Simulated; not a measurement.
# Relaxation around B on the C site in SiC

B on the C site in SiC, a crystal with space group P6₃mc: charge state +1, in a supercell of 108 atoms. The atoms were relaxed with r²SCAN.

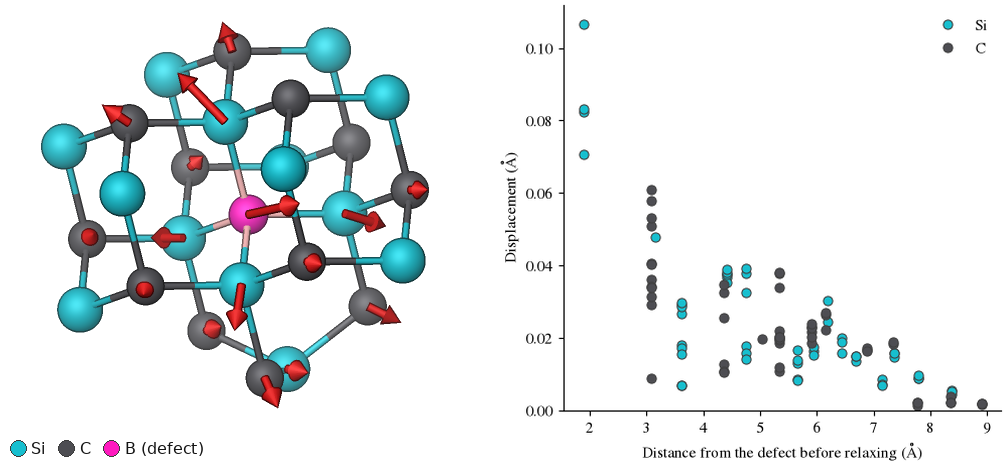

Left: the surroundings of the defect before relaxing, with arrows 12 times as long as the displacements. Right: how far each other atom moves.

The nearest neighbours of the B atom are four Si. Their distance from it grows from 1.89 to 1.97 Å on average. They don't all do so alike: afterwards they lie between 1.92 and 2.07 Å away. B itself leaves the site's centre by 0.12 Å. The largest displacement of another atom is 0.11 Å; beyond 4.6 Å, half the shortest distance between a defect and its periodic image, no atom moves by more than 0.04 Å.

Run time: 10 min on 4 threads of Intel Xeon Platinum 8259CL at 2.50GHz (Skylake/Cascade Lake), shared host (relaxation of atoms, r2SCAN, Si54BC53, 108 atoms, charge +1, k-mesh 1×1×1, cutoff 500 eV).
